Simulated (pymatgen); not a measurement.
# Sr₂TiMnO₆: X-ray and neutron lines compared

Sr₂TiMnO₆, tetragonal, space group I4/m (No. 87), with a = 5.507 Å and c = 7.792 Å (computed by DFT). Both patterns were computed from this one structure by kinematic theory, for Mo Kα radiation (0.7107 Å) and neutrons of 1.1545 Å (nuclear scattering alone). The axis Q = 4π sin θ/λ doesn’t depend on the wavelength, so lines of the same planes stand at the same place.

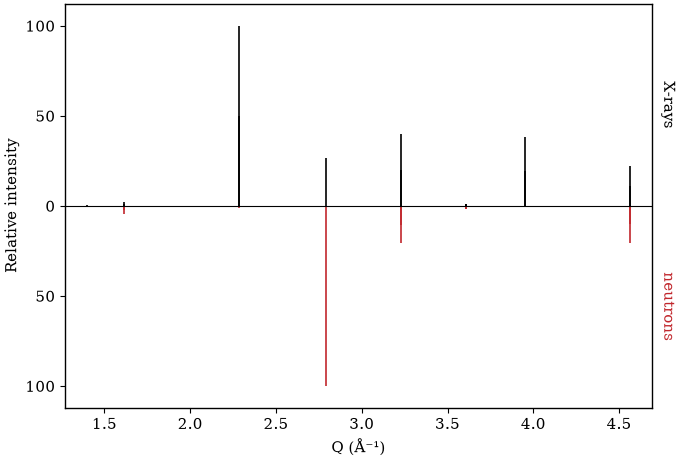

In the range that both cover, (112) (d = 2.754 Å) is the strongest line with X-rays and (202) (d = 2.249 Å) with neutrons. (202) goes from 27 % with X-rays to 100 % with neutrons. (112) goes from 100 % with X-rays to 1 % with neutrons. X-rays scatter from electrons, so Sr with 38 of them outweighs O with 8, and the atoms' scattering falls off towards high Q. Neutrons scatter from nuclei, without such a fall-off, and with scattering lengths that have nothing to do with the number of electrons: 7.0 fm for Sr, −3.7 fm for Mn, −3.4 fm for Ti and 5.8 fm for O. The negative sign of Mn and Ti means a phase opposite to that of the other nuclei. The X-ray pattern was computed with B factors of 0.9 to 1.3 Å², the neutron pattern with B factors of 0.2 to 0.4 Å². Both patterns are scaled to their strongest line in the range shown; lines under about 1 % are missing. The run says nothing on whether this crystal structure is the stable one.

Measured cost of the runs behind these results (pymatgen, Sr2TiMnO6), all on 1 thread of AMD EPYC 9R45 (Zen 5), shared host:

| run | wall time |
| --- | --- |
| X-ray powder pattern | 1.7 s |
| neutron powder pattern | 1.8 s |
